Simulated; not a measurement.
# Magnons of VS₂

VS₂, trigonal, space group R3̄m (No. 166), a = 3.269 Å and c = 18.424 Å. Magnons computed with PBEsol with a Hubbard term (U − J = 3.2 eV on V, a chosen value on which the result depends), from exchange couplings between the atomic moments.

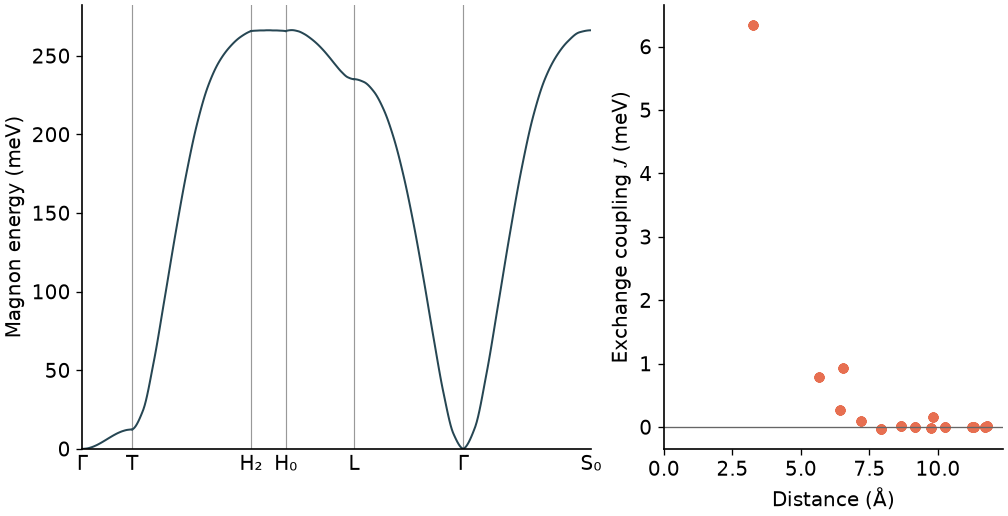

The order computed is ferromagnetic, with moments of 1.19 μB on V. Of the magnetic orders that were compared for this material it has the lowest energy; the real crystal may still order differently. The one branch reaches up to 266.4 meV, at S₀. From Γ towards T the energy starts as the square of the wavevector, as it should in a ferromagnet. The right-hand panel shows the strongest couplings. The largest, 6.3 meV between V atoms 3.27 Å apart, favours parallel moments. Energies are minus the sum of J e·e′ over all pairs, each counted twice, with unit vectors e. The calculation is adiabatic: no gap from magnetic anisotropy, and no damping, which in a metal can wash out the upper branches.

The run says nothing on whether this crystal structure is the stable one.

Measured cost: 2 min on 4 threads of Intel Xeon Platinum 8375C at 2.90GHz (Ice Lake), shared host (SCF, exchange couplings and bands, from a saved state, PBEsol+U, spin-polarised, VS2, 3 atoms, k-mesh 10×10×10, cutoff 420 eV). The earlier runs whose files it reads are not counted.
